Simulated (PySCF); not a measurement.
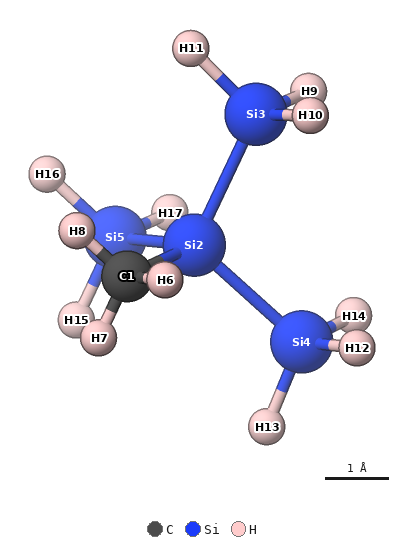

Fig. 1: The structure (ball-and-stick view, seen at a tilt; atoms are numbered from 1 in the order of the input). Bond lengths as drawn: C–H 1.10 Å, C–Si 1.90 Å, H–Si 1.50 Å and Si–Si 2.35 Å.

**Excited-state calculation, with input and output: CH12Si4**

The run: excited-state calculation of CH12Si4. Method and program: TDDFT (B3LYP)/def2-SVPD, RKS (PySCF 2.14.0).

The geometry: force field.

Input (run.py):
```python
from pyscf import gto, dft, tdscf

system = gto.M(
    atom='''
C   -0.183763  -0.231839  -2.059831
Si  -0.016326  -0.020741  -0.183443
Si  -0.182390   2.235827   0.433738
Si  -1.695918  -1.196970   0.955009
Si   2.053870  -0.817887   0.577784
H   -1.158078   0.145096  -2.406454
H   -0.104457  -1.293681  -2.338612
H    0.608642   0.323716  -2.584206
H   -0.046713   2.369717   1.917496
H   -1.506738   2.800931   0.023177
H    0.896234   3.043896  -0.218482
H   -3.051808  -0.703374   0.555357
H   -1.618780  -2.660320   0.647680
H   -1.537319  -1.011201   2.430883
H    2.209201  -2.273323   0.262551
H    3.179080  -0.073434  -0.071437
H    2.155801  -0.637884   2.059362
''',
    charge=0,
    spin=0,
    basis='def2-svpd',
    verbose=4,
    max_memory=12400,
)

mf = dft.RKS(system, xc='b3lyp')
mf.conv_tol = 1e-09
mf.grids.level = 4
mf.kernel()

energy = mf.e_tot
print('Final energy', energy)

td = mf.TDDFT()
td.nstates = 20
td.kernel()
td.analyze()
roots = td.e * 27.211386
osc = td.oscillator_strength()
print('state   eV      nm      f')
for i, (w, f) in enumerate(zip(roots, osc), 1):
    print('%3d %9.4f %8.1f %9.5f' % (i, w, 1239.842 / w, f))
```

Hardware: 8 threads of Arm Neoverse V1, 24 GiB of memory available, shared host.

Launch command:
```bash
OMP_NUM_THREADS=8 python run.py
```

What the program printed:
```
PySCF version 2.14.0

[INPUT] num. atoms = 17
[INPUT] num. electrons = 74
[INPUT] charge = 0
[INPUT] spin (= nelec alpha-beta = 2S) = 0
[INPUT] symmetry False subgroup None
[INPUT] Mole.unit = angstrom
[INPUT] Symbol           X                Y                Z      unit          X                Y                Z       unit  Magmom
[INPUT]  1 C     -0.183763000000  -0.231839000000  -2.059831000000 AA   -0.347261741828  -0.438112214993  -3.892516452889 Bohr   0.0
[INPUT]  2 Si    -0.016326000000  -0.020741000000  -0.183443000000 AA   -0.030851668710  -0.039194809550  -0.346657029469 Bohr   0.0
[INPUT]  3 Si    -0.182390000000   2.235827000000   0.433738000000 AA   -0.344667147859   4.225100691908   0.819646029817 Bohr   0.0
[INPUT]  4 Si    -1.695918000000  -1.196970000000   0.955009000000 AA   -3.204820549720  -2.261945479321   1.804705456495 Bohr   0.0
[INPUT]  5 Si     2.053870000000  -0.817887000000   0.577784000000 AA    3.881251795460  -1.545582430842   1.091853519156 Bohr   0.0
[INPUT]  6 H     -1.158078000000   0.145096000000  -2.406454000000 AA   -2.188450250884   0.274191701770  -4.547538991364 Bohr   0.0
[INPUT]  7 H     -0.104457000000  -1.293681000000  -2.338612000000 AA   -0.197395121794  -2.444702782553  -4.419336191621 Bohr   0.0
[INPUT]  8 H      0.608642000000   0.323716000000  -2.584206000000 AA    1.150166687908   0.611734582140  -4.883441589458 Bohr   0.0
[INPUT]  9 H     -0.046713000000   2.369717000000   1.917496000000 AA   -0.088274776457   4.478116122726   3.623542284949 Bohr   0.0
[INPUT] 10 H     -1.506738000000   2.800931000000   0.023177000000 AA   -2.847322161475   5.292992483804   0.043798182389 Bohr   0.0
[INPUT] 11 H      0.896234000000   3.043896000000  -0.218482000000 AA    1.693636803523   5.752129791659  -0.412871143147 Bohr   0.0
[INPUT] 12 H     -3.051808000000  -0.703374000000   0.555357000000 AA   -5.767081304757  -1.329184223140   1.049472631360 Bohr   0.0
[INPUT] 13 H     -1.618780000000  -2.660320000000   0.647680000000 AA   -3.059050855923  -5.027276203703   1.223937816358 Bohr   0.0
[INPUT] 14 H     -1.537319000000  -1.011201000000   2.430883000000 AA   -2.905111876090  -1.910892946886   4.593703110861 Bohr   0.0
[INPUT] 15 H      2.209201000000  -2.273323000000   0.262551000000 AA    4.174784844115  -4.295957862675   0.496149483731 Bohr   0.0
[INPUT] 16 H      3.179080000000  -0.073434000000  -0.071437000000 AA    6.007590528082  -0.138770148231  -0.134996365161 Bohr   0.0
[INPUT] 17 H      2.155801000000  -0.637884000000   2.059362000000 AA    4.073873469063  -1.205426059242   3.891630171337 Bohr   0.0

nuclear repulsion = 422.726970921693
number of shells = 96
number of NR pGTOs = 318
number of NR cGTOs = 212
basis = def2-svpd
ecp = {}

******** <class 'pyscf.dft.rks.RKS'> ********
method = RKS
initial guess = minao
damping factor = 0
level_shift factor = 0
DIIS = <class 'pyscf.scf.diis.CDIIS'>
diis_start_cycle = 1
diis_space = 8
diis_damp = 0
SCF conv_tol = 1e-09
SCF conv_tol_grad = None
SCF max_cycles = 50
direct_scf = True
direct_scf_tol = 1e-13
XC library pyscf.dft.libxc version 7.0.0
    S. Lehtola, C. Steigemann, M. J.T. Oliveira, and M. A.L. Marques.,  SoftwareX 7, 1–5 (2018)
XC functionals = b3lyp
    P. J. Stephens, F. J. Devlin, C. F. Chabalowski, and M. J. Frisch.,  J. Phys. Chem. 98, 11623 (1994)
radial grids:
    Treutler-Ahlrichs [JCP 102, 346 (1995); DOI:10.1063/1.469408] (M4) radial grids

becke partition: Becke, JCP 88, 2547 (1988); DOI:10.1063/1.454033
pruning grids: <function nwchem_prune>
grids dens level: 4
symmetrized grids: False
atomic radii adjust function: <function treutler_atomic_radii_adjust>
small_rho_cutoff = 0
Set gradient conv threshold to 3.16228e-05
Initial guess from minao.
tot grids = 332776
init E= -1202.62647982187
  HOMO = -0.286682761270297  LUMO = -0.0572019535020378  gap/eV = 6.24449
cycle= 1 E= -1202.96343753461  delta_E= -0.337  |g|= 0.327  |ddm|= 4.71
  HOMO = -0.277122365122691  LUMO = -0.0133089401942565  gap/eV = 7.17873
cycle= 2 E= -1202.94866137314  delta_E= 0.0148  |g|= 0.392  |ddm|= 0.872
  HOMO = -0.27547638352363  LUMO = -0.0186793306367683  gap/eV = 6.98780
cycle= 3 E= -1202.99194915862  delta_E= -0.0433  |g|= 0.041  |ddm|= 0.471
  HOMO = -0.277475212537225  LUMO = -0.0184312319028539  gap/eV = 7.04895
cycle= 4 E= -1202.99249200006  delta_E= -0.000543  |g|= 0.0137  |ddm|= 0.0975
  HOMO = -0.278318020510512  LUMO = -0.0191265156334834  gap/eV = 7.05296
cycle= 5 E= -1202.9925779861  delta_E= -8.6e-05  |g|= 0.00226  |ddm|= 0.0392
  HOMO = -0.277906992396139  LUMO = -0.0188485888507226  gap/eV = 7.04934
cycle= 6 E= -1202.99257961058  delta_E= -1.62e-06  |g|= 0.000802  |ddm|= 0.00726
  HOMO = -0.27800823245494  LUMO = -0.0189036111869183  gap/eV = 7.05060
cycle= 7 E= -1202.99257986184  delta_E= -2.51e-07  |g|= 0.000118  |ddm|= 0.00199
  HOMO = -0.277985466147928  LUMO = -0.0188858838882382  gap/eV = 7.05046
cycle= 8 E= -1202.99257986797  delta_E= -6.13e-09  |g|= 1.9e-05  |ddm|= 0.000362
  HOMO = -0.277989650440362  LUMO = -0.0188883185399304  gap/eV = 7.05051
cycle= 9 E= -1202.99257986812  delta_E= -1.49e-10  |g|= 4.07e-06  |ddm|= 4.98e-05
  HOMO = -0.277988906339861  LUMO = -0.0188879038349032  gap/eV = 7.05050
```

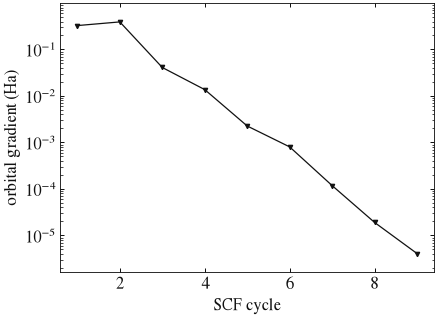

Fig. 2: Convergence of the self-consistent field: orbital gradient against the SCF cycle. The residual falls almost steadily, with no more than small rises.

```
Extra cycle  E= -1202.99257986812  delta_E= 1.14e-12  |g|= 2.77e-06  |ddm|= 1.54e-05
converged SCF energy = -1202.99257986812
Final energy -1202.992579868117

******** <class 'pyscf.tdscf.rks.TDDFT'> for <class 'pyscf.dft.rks.RKS'> ********
nstates = 20 singlet
deg_eia_thresh = 1.000e-03
wfnsym = None
conv_tol = 1e-05
eigh lindep = 1e-12
eigh level_shift = 0
eigh max_cycle = 100

Excitation energies (eV)
[6.14309218 6.14310517 6.30988835 6.34666554 6.68081058 6.68084175
 6.75919797 6.75924632 7.07723017 7.07724446 7.19799203 7.21738838
 7.21740718 7.22673667 7.34869441 7.34872116 7.45925241 7.82044273
 7.82052916 7.82741487]

** Singlet excitation energies and oscillator strengths **
      36 -> 38       -0.20779
      36 -> 39       -0.11325
      37 -> 38        0.64590
      37 -> 40       -0.11324
      36 -> 38        0.64590
      36 -> 40        0.11321
      37 -> 38        0.20778
      37 -> 39       -0.11326
      36 -> 39       -0.31533
      36 -> 40        0.38101
      37 -> 39        0.38105
      37 -> 40        0.31534
      36 -> 39       -0.38229
      36 -> 40       -0.31636
      37 -> 39       -0.31638
      37 -> 40        0.38227
      36 -> 38       -0.13033
      36 -> 39       -0.29780
      36 -> 40        0.32198
      36 -> 41        0.16149
      36 -> 44       -0.10056
      37 -> 39       -0.32193
      37 -> 40       -0.29781
      37 -> 41        0.11527
      37 -> 43        0.10057
      36 -> 39        0.32197
      36 -> 40        0.29787
      36 -> 41        0.11504
      36 -> 43       -0.10056
      37 -> 38        0.13032
      37 -> 39       -0.29784
      37 -> 40        0.32199
      37 -> 41       -0.16134
      37 -> 44       -0.10057
      36 -> 41       -0.44315
      37 -> 41        0.49377
      37 -> 42       -0.10462
      36 -> 41        0.49371
      36 -> 42       -0.10465
      37 -> 41        0.44309
      37 -> 41        0.12396
      37 -> 42        0.67183
      36 -> 41       -0.12398
      36 -> 42       -0.67183
      36 -> 44       -0.47816
      37 -> 43       -0.47955
      35 -> 40       -0.11370
      36 -> 43        0.44447
      36 -> 44       -0.15024
      37 -> 43        0.15003
      37 -> 44        0.44440
      35 -> 39        0.11375
      36 -> 43       -0.14975
      36 -> 44       -0.44509
      37 -> 43        0.44377
      37 -> 44       -0.15053
      35 -> 38        0.55137
      36 -> 43        0.29399
      37 -> 44       -0.29375
      35 -> 39       -0.67400
      35 -> 40       -0.67401
      35 -> 38        0.40738
      35 -> 41       -0.16538
      36 -> 43       -0.35056
      37 -> 44        0.35058
      36 -> 45        0.13461
      36 -> 46       -0.22877
      36 -> 47       -0.28913
      37 -> 45       -0.23044
      37 -> 46       -0.13374
      37 -> 47        0.48388
      36 -> 45       -0.22880
      36 -> 46       -0.13358
      36 -> 47       -0.48436
      37 -> 45       -0.13388
      37 -> 46        0.22990
      37 -> 47       -0.28914
      35 -> 41        0.67810

** Transition electric dipole moments (AU) **
state          X           Y           Z        Dip. S.      Osc.
  1        -0.0738      0.3097     -0.0282      0.1022      0.0154
  2         0.3097      0.0706     -0.0356      0.1022      0.0154
  3         0.0001     -0.0000      0.0000      0.0000      0.0000
  4         0.0143      0.0180      0.1604      0.0262      0.0041
  5        -0.7571     -0.4476      0.1179      0.7875      0.1289
  6        -0.4564      0.7600     -0.0447      0.7879      0.1290
  7        -0.2797      0.3668     -0.0163      0.2131      0.0353
  8         0.3653      0.2758     -0.0637      0.2136      0.0354
  9         0.0545      1.2280     -0.1430      1.5315      0.2655
 10        -1.2315      0.0666      0.1024      1.5316      0.2656
 11        -0.0014     -0.0002      0.0001      0.0000      0.0000
 12         0.0330      0.8979     -0.1040      0.8181      0.1447
 13         0.9003     -0.0418     -0.0754      0.8180      0.1446
 14         0.0215      0.0280      0.2493      0.0634      0.0112
 15        -0.1642     -0.1398      0.0303      0.0474      0.0085
 16        -0.1418      0.1653     -0.0060      0.0475      0.0085
 17         0.0710      0.0894      0.7951      0.6453      0.1179
 18        -0.1023      0.2067     -0.0142      0.0534      0.0102
 19        -0.2060     -0.1001      0.0296      0.0533      0.0102
 20         0.0036      0.0058      0.0445      0.0020      0.0004

** Transition velocity dipole moments (imaginary part, AU) **
state          X           Y           Z        Dip. S.      Osc.
  1        -0.0170      0.0713     -0.0065      0.0054      0.0160
  2         0.0713      0.0163     -0.0082      0.0054      0.0160
  3         0.0000     -0.0000      0.0000      0.0000      0.0000
  4         0.0035      0.0044      0.0391      0.0016      0.0045
  5        -0.1919     -0.1135      0.0299      0.0506      0.1374
  6        -0.1157      0.1926     -0.0113      0.0506      0.1374
  7        -0.0723      0.0948     -0.0042      0.0142      0.0382
  8         0.0944      0.0713     -0.0164      0.0143      0.0383
  9         0.0146      0.3280     -0.0382      0.1092      0.2800
 10        -0.3289      0.0178      0.0273      0.1092      0.2800
 11        -0.0004     -0.0000      0.0000      0.0000      0.0000
 12         0.0090      0.2443     -0.0283      0.0605      0.1522
 13         0.2449     -0.0114     -0.0205      0.0605      0.1522
 14         0.0060      0.0078      0.0691      0.0049      0.0122
 15        -0.0453     -0.0386      0.0084      0.0036      0.0089
 16        -0.0391      0.0456     -0.0016      0.0036      0.0089
 17         0.0203      0.0256      0.2276      0.0529      0.1286
 18        -0.0303      0.0612     -0.0042      0.0047      0.0109
 19        -0.0610     -0.0297      0.0088      0.0047      0.0109
 20         0.0011      0.0017      0.0134      0.0002      0.0004

** Transition magnetic dipole moments (imaginary part, AU) **
state          X           Y           Z
  1         0.3032      0.0691     -0.0348
  2         0.0722     -0.3033      0.0277
  3         0.0512      0.0646      0.5743
  4        -0.0000     -0.0000     -0.0000
  5        -0.0288      0.0481     -0.0028
  6         0.0479      0.0283     -0.0075
  7         0.0644      0.0486     -0.0112
  8         0.0493     -0.0646      0.0029
  9        -0.2649      0.0143      0.0220
 10        -0.0117     -0.2641      0.0308
 11        -0.0173     -0.0221     -0.1941
 12        -0.1431      0.0066      0.0120
 13         0.0052      0.1426     -0.0168
 14         0.0001     -0.0001     -0.0000
 15        -0.0106      0.0125     -0.0005
 16         0.0124      0.0106     -0.0023
 17         0.0001      0.0001     -0.0000
 18        -0.5804     -0.2819      0.0829
 19         0.2882     -0.5819      0.0395
 20        -0.0020     -0.0012      0.0002
state   eV      nm      f
  1    6.1431    201.8   0.01538
  2    6.1431    201.8   0.01538
  3    6.3099    196.5   0.00000
  4    6.3467    195.4   0.00408
  5    6.6808    185.6   0.12890
  6    6.6808    185.6   0.12895
  7    6.7592    183.4   0.03529
  8    6.7592    183.4   0.03537
  9    7.0772    175.2   0.26555
 10    7.0772    175.2   0.26557
 11    7.1980    172.2   0.00000
 12    7.2174    171.8   0.14466
 13    7.2174    171.8   0.14465
 14    7.2267    171.6   0.01122
 15    7.3487    168.7   0.00854
 16    7.3487    168.7   0.00854
 17    7.4593    166.2   0.11792
 18    7.8204    158.5   0.01023
 19    7.8205    158.5   0.01022
 20    7.8274    158.4   0.00039
```

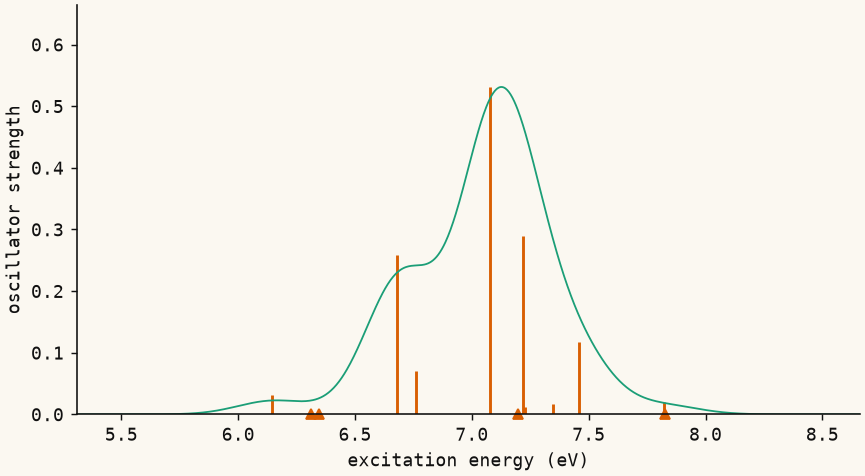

Fig. 3: Computed excitations as sticks (degenerate states added up, dark ones marked on the axis), with a Gaussian envelope of 0.35 eV full width at half maximum, scaled to the tallest. Of the 20 states the lowest lies at 6.14 eV (f = 0.015); the strongest line is at 7.08 eV, or 175 nm (f = 0.531, summed over 2 states that lie within 0.004 eV).

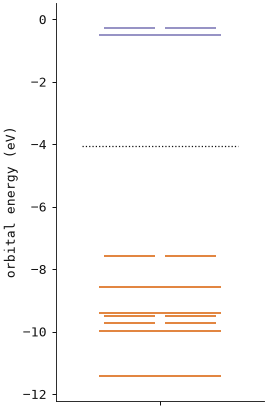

Fig. 4: Orbital energies near the frontier; the dotted line parts filled from empty levels, and levels within 0.02 eV of each other stand side by side. Highest filled −7.56 eV, lowest empty −0.51 eV, 7.05 eV apart.

Key numbers:

```json
{"quantity": "outcome", "value": "converged"}
{"quantity": "total energy", "value": "−1202.992580 hartree"}
{"quantity": "basis functions", "value": "212"}
{"quantity": "HOMO", "value": "−7.56 eV"}
{"quantity": "LUMO", "value": "−0.51 eV"}
{"quantity": "dipole moment", "value": "1.03 D"}
{"quantity": "lowest excitation", "value": "6.14 eV"}
{"quantity": "wall time", "value": "8 min (CPU time 63 min)"}
{"quantity": "peak memory", "value": "3.3 GiB"}
```
